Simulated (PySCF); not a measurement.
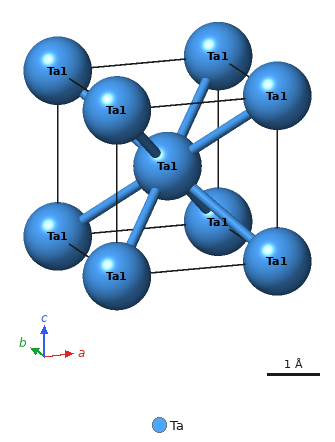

Fig. 1: The structure (ball-and-stick view of the cell 2 times as large as that of the calculation, set on its symmetry axes, seen slightly off an axis; atoms are numbered from 1 in the order of the input). Near neighbours in the crystal (not all of them lie inside the picture): Ta has 8 Ta at 2.86 Å.

Ta: converge calculation

Ta (1 atom in the cell), computed with Kohn-Sham DFT of a periodic cell in Gaussian orbitals, LDA, DZVP-MOLOPT-SR/GTH-PBE, no spin polarisation (PySCF 2.14.0).

The structure derives from an entry of the Crystallography Open Database. It belongs to a series of runs on one base structure; here: density cutoff = 44.

What the program printed
```
UserWarning: Electron number 13 and spin 0 are not consistent in cell

  warnings.warn('Electron number %d and spin %d are not consistent '
Discarded 0 diffused primitive functions, 0 contracted functions
time reversal: False
k-points in IBZ                         weights
  0:  0.000000,  0.000000,  0.000000    1/64
  1:  0.500000,  0.500000, -0.000000    6/64
  2:  0.500000,  0.500000,  0.500000    1/64
  3:  0.750000,  0.250000,  0.000000    12/64
  4:  0.750000,  0.500000,  0.500000    12/64
  5:  0.750000,  0.750000,  0.250000    6/64
  6:  0.750000,  0.750000,  0.500000    24/64
  7:  0.750000,  0.750000,  0.750000    2/64

******** <class 'pyscf.pbc.scf.smearing.SmearingKsymAdaptedKRKS'> ********
method = SmearingKsymAdaptedKRKS
initial guess = minao
damping factor = 0
level_shift factor = 0
DIIS = <class 'pyscf.scf.diis.CDIIS'>
diis_start_cycle = 1
diis_space = 8
diis_damp = 0
SCF conv_tol = 1e-07
SCF conv_tol_grad = None
SCF max_cycles = 60
direct_scf = True
direct_scf_tol = 1e-13

******** PBC SCF flags ********
N kpts (BZ) = 64
N kpts (IBZ) = 8
Exchange divergence treatment (exxdiv) = ewald
    madelung (= occupied orbital energy shift) = 0.14578080374941893
    Total energy shift due to Ewald probe charge = -1/2 * Nelec*madelung = -0.947575224371
DF object = <pyscf.pbc.df.fft.FFTDF object>
XC functionals = LDA_X,LDA_C_PW
small_rho_cutoff = 0
Uniform grid, mesh = [19 19 19]
Set gradient conv threshold to 0.000316228
nelec by numeric integration = 13.000007285924168
init E= -58.7023720842432
    sigma = 0.00183747  Optimized mu = 0.697636483841  entropy = 0.261488904259
nelec by numeric integration = 13.000000000526574
    Total E(T) = -58.1194219017853  Free energy = -58.1199023798022  E0 = -58.1196621407938
cycle= 1 E= -58.1194219017853  delta_E= 0.583  |g|= 0.694  |ddm|=   11
    sigma = 0.00183747  Optimized mu = 0.657758319286  entropy = 0.256590903684
nelec by numeric integration = 13.00000000040091
    Total E(T) = -58.1369158929635  Free energy = -58.1373873710513  E0 = -58.1371516320074
cycle= 2 E= -58.1369158929635  delta_E= -0.0175  |g|= 0.38  |ddm|= 8.37
    sigma = 0.00183747  Optimized mu = 0.672872604938  entropy = 0.255654131956
nelec by numeric integration = 13.000000000448685
    Total E(T) = -58.1450646066832  Free energy = -58.145534363481  E0 = -58.1452994850821
cycle= 3 E= -58.1450646066832  delta_E= -0.00815  |g|= 0.00392  |ddm|= 2.52
    sigma = 0.00183747  Optimized mu = 0.67260089067  entropy = 0.255655588081
nelec by numeric integration = 13.000000000448141
    Total E(T) = -58.1450654710581  Free energy = -58.1455352305315  E0 = -58.1453003507948
cycle= 4 E= -58.1450654710581  delta_E= -8.64e-07  |g|= 5.06e-05  |ddm|= 0.0279
    sigma = 0.00183747  Optimized mu = 0.672603163188  entropy = 0.255655568668
nelec by numeric integration = 13.000000000448154
    Total E(T) = -58.1450654712629  Free energy = -58.1455352307006  E0 = -58.1453003509817
cycle= 5 E= -58.1450654712629  delta_E= -2.05e-10  |g|= 5.68e-07  |ddm|= 0.000493
    sigma = 0.00183747  Optimized mu = 0.672603124298  entropy = 0.255655567925
```

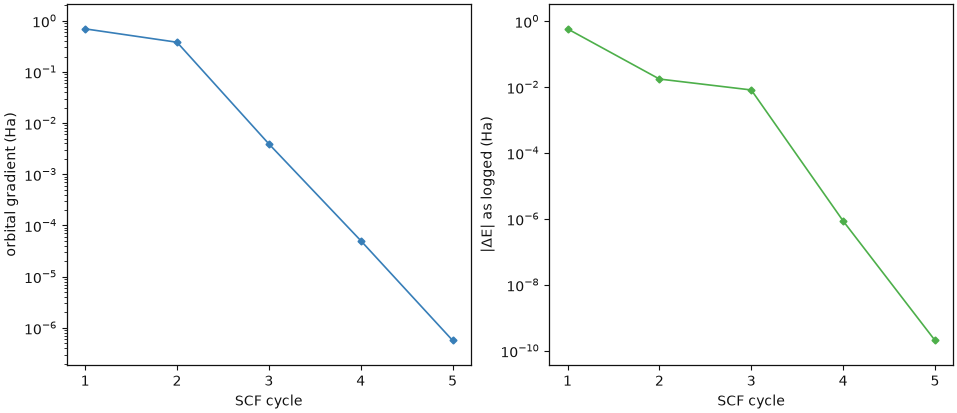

Fig. 2: Convergence of the self-consistent field: orbital gradient and size of the energy change against the SCF cycle. The residual falls at every step.

```
nelec by numeric integration = 13.000000000448154
    Total E(T) = -58.1450654712642  Free energy = -58.1455352307006  E0 = -58.1453003509824
Extra cycle  E= -58.1450654712642  delta_E= -1.36e-12  |g|= 3.36e-07  |ddm|= 9.99e-06
converged SCF energy = -58.1450654712642
levels (eV)
k  0.0000  0.0000  0.0000   -48.286 -14.514 -14.514 -14.514 10.456 19.125 19.125 19.125 22.485 22.485 35.389 35.389
k  0.5000  0.5000 -0.0000   -48.167 -15.727 -14.906 -14.522 13.982 16.831 20.109 22.320 23.372 26.306 30.161 32.653
k  0.5000  0.5000  0.5000   -48.078 -15.359 -15.359 -15.359 14.565 14.565 25.341 25.341 25.341 27.832 27.832 27.832
k  0.7500  0.2500  0.0000   -48.226 -15.145 -14.713 -14.518 12.772 17.819 18.286 21.722 21.854 22.644 35.568 35.726
k  0.7500  0.5000  0.5000   -48.122 -15.546 -15.137 -14.953 15.429 16.494 19.494 20.061 25.800 26.660 29.422 33.013
k  0.7500  0.7500  0.2500   -48.174 -15.168 -14.929 -14.929 14.720 17.404 19.637 19.637 21.564 23.468 38.707 38.707
k  0.7500  0.7500  0.5000   -48.166 -15.509 -15.028 -14.643 15.270 16.954 17.840 22.023 23.257 26.802 30.137 33.842
k  0.7500  0.7500  0.7500   -48.158 -15.127 -15.127 -15.127 17.179 17.179 17.179 23.523 23.523 25.250 31.580 31.580
Mulliken charges [-0.]
 ** Mulliken pop on meta-lowdin orthogonal AOs **
 ** Mulliken pop  **
pop of  0 Ta 5s           1.99998
pop of  0 Ta 6s           0.93082
pop of  0 Ta 7s           0.00888
pop of  0 Ta 5px          1.99937
pop of  0 Ta 5py          1.99937
pop of  0 Ta 5pz          1.99937
pop of  0 Ta 6px          0.01234
pop of  0 Ta 6py          0.01234
pop of  0 Ta 6pz          0.01234
pop of  0 Ta 5dxy         0.77056
pop of  0 Ta 5dyz         0.79930
pop of  0 Ta 5dz^2        0.80648
pop of  0 Ta 5dxz         0.77056
pop of  0 Ta 5dx2-y2      0.82085
pop of  0 Ta 6dxy         0.01030
pop of  0 Ta 6dyz         0.00958
pop of  0 Ta 6dz^2        0.00939
pop of  0 Ta 6dxz         0.01030
pop of  0 Ta 6dx2-y2      0.00903
pop of  0 Ta 5f-3         0.00168
pop of  0 Ta 5f-2         0.00111
pop of  0 Ta 5f-1         0.00071
pop of  0 Ta 5f+0         0.00185
pop of  0 Ta 5f+1         0.00091
pop of  0 Ta 5f+2         0.00181
pop of  0 Ta 5f+3         0.00077
 ** Mulliken atomic charges  **
charge of    0Ta =     -0.00000
```

This output came from the following input.

The input
```python
import json
import numpy as np
from pyscf.pbc import gto, scf, dft, df

cell = gto.Cell()
cell.basis = 'DZVP-MOLOPT-SR-GTH-q13'
cell.pseudo = 'GTH-PBE-q13'
cell.fromfile('Ta.cif')
cell.ke_cutoff = 44  # hartree
cell.exp_to_discard = 0.02
cell.precision = 1e-08
cell.space_group_symmetry = True
cell.symmorphic = False
cell.max_memory = 2940  # MB
cell.verbose = 4
cell.build()

res = {}
kpts = cell.make_kpts([4, 4, 4], space_group_symmetry=True, time_reversal_symmetry=True)
cell.space_group_symmetry = False  # the mesh holds the operations; no search on the supercells of the integral code
mf = dft.KRKS(cell, kpts, xc='LDA_X,LDA_C_PW')
mf = mf.multigrid_numint()
mf = mf.smearing(sigma=0.00183747, method='fermi')  # hartree
mf.conv_tol = 1e-07
mf.max_cycle = 60

mf.kernel()
res.update(converged=bool(mf.converged), e_tot=mf.e_tot, nelec=cell.nelectron, nao=cell.nao, mesh=list(map(int, cell.mesh)), a=cell.lattice_vectors().tolist(), coords=cell.atom_coords().tolist(),
           mo_energy=[np.real(x).tolist() for x in mf.mo_energy], mo_occ=[np.real(x).tolist() for x in mf.mo_occ])
res.update(e_free=mf.e_free, e_zero=mf.e_zero)
res.update(kpts=kpts.kpts_scaled_ibz.tolist(), weights=kpts.weights_ibz.tolist())
res['parts'] = {k: float(np.real(v)) for k, v in mf.scf_summary.items() if np.isscalar(v)}
json.dump(res, open('results.json', 'w'))
if not mf.converged:
    raise SystemExit('SCF not converged')

print('levels (eV)')
for i, kp in enumerate(res['kpts'][:40]):
    print('k %7.4f %7.4f %7.4f  ' % tuple(kp), ' '.join('%.3f' % (x * 27.211386) for x in res['mo_energy'][i][:12]))

mf = mf.to_khf()  # unfold to the whole mesh
kpts = mf.kpts
# Mulliken populations
dm, s = np.asarray(mf.make_rdm1()), np.asarray(mf.get_ovlp())
sites = cell.aoslice_by_atom()[:, 2:]
tot = np.einsum('kij,kji->i', dm, s).real / len(kpts)
res['mulliken'] = [cell.atom_charge(i) - tot[a0:a1].sum() for i, (a0, a1) in enumerate(sites)]
print('Mulliken charges', np.round(res['mulliken'], 5))
res['meta_lowdin'] = mf.mulliken_meta()[1].tolist()
res['done'] = True
json.dump(res, open('results.json', 'w'))
```

File Ta.cif
```
data_Ta
_cell_length_a 2.86010086
_cell_length_b 2.86010086
_cell_length_c 2.86010086
_cell_angle_alpha 109.47122063
_cell_angle_beta 109.47122063
_cell_angle_gamma 109.47122063
_space_group_name_H-M_alt 'P1'
_space_group_name_Hall 'P 1'
_space_group_IT_number 1
loop_
_space_group_symop_operation_xyz
'x,y,z'
loop_
_atom_site_label
_atom_site_type_symbol
_atom_site_symmetry_multiplicity
_atom_site_Wyckoff_symbol
_atom_site_fract_x
_atom_site_fract_y
_atom_site_fract_z
_atom_site_occupancy
Ta1 Ta 1 a 0.0000000000 0.0000000000 0.0000000000 1
```

Launched with:
```bash
OMP_NUM_THREADS=2 python -u run.py > log
```

Key numbers

- outcome: converged
- space group (tolerance 0.01 Å): Im-3m (229)
- electrons treated: 13
- free energy: −1582.2206 eV
- total energy: −1582.2078 eV
- Fermi energy of the self-consistent step: 18.302 eV
- gap on the k-point mesh: none (metallic)
- hardware: 2 threads of AMD EPYC (Zen 3), 189 GiB of memory available, shared host
- wall time: 40 s (CPU time 63 s)
- peak memory: 0.52 GiB

Notes

Settings chosen away from the usual ones: density cutoff = 44. The settings depart from the standard set-up of this series, which can bear on the numbers. Points of doubt noted for this run: coarse mesh; density mesh low for hard elements. Spin–orbit coupling is left out, which matters for Ta.
